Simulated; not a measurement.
# Cd on the Li site in Li₂CdCl₄: how the atoms around it move

Cd on the Li site in Li₂CdCl₄, a crystal with space group Imma: neutral, in a supercell of 56 atoms whose total spin moment was set to 1 μB. The atoms were relaxed with PBEsol.

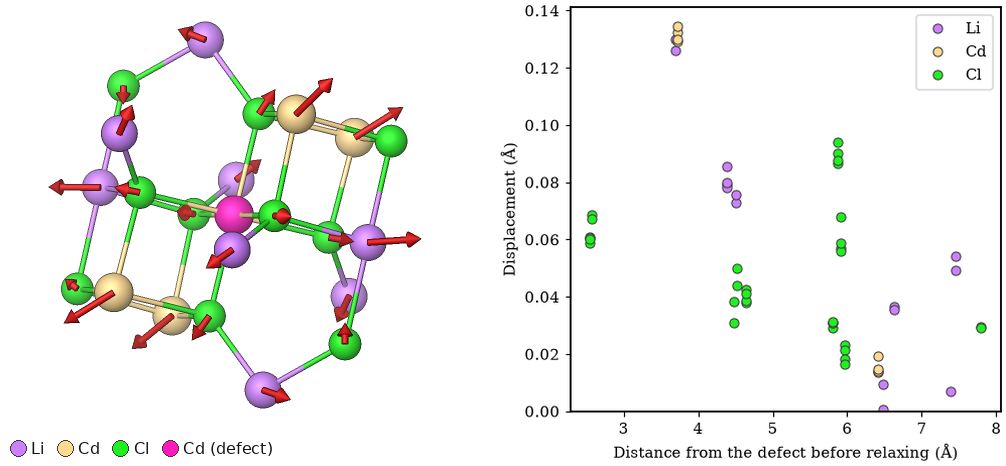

Left: the surroundings of the defect before relaxing, with arrows 11 times as long as the displacements. Right: how far each other atom moves.

The nearest neighbours of the Cd atom are six Cl. Their distance from it grows from 2.56 to 2.62 Å on average. The largest displacement of another atom is 0.13 Å; beyond 5.3 Å, half the shortest distance between a defect and its periodic image, no atom moves by more than 0.10 Å.

The run (relaxation of atoms, PBEsol, spin-polarised, Li15Cd9Cl32, 56 atoms, k-mesh 1×1×1, cutoff 420 eV) took 1.7 min on 4 threads of Arm Neoverse V2, shared host.
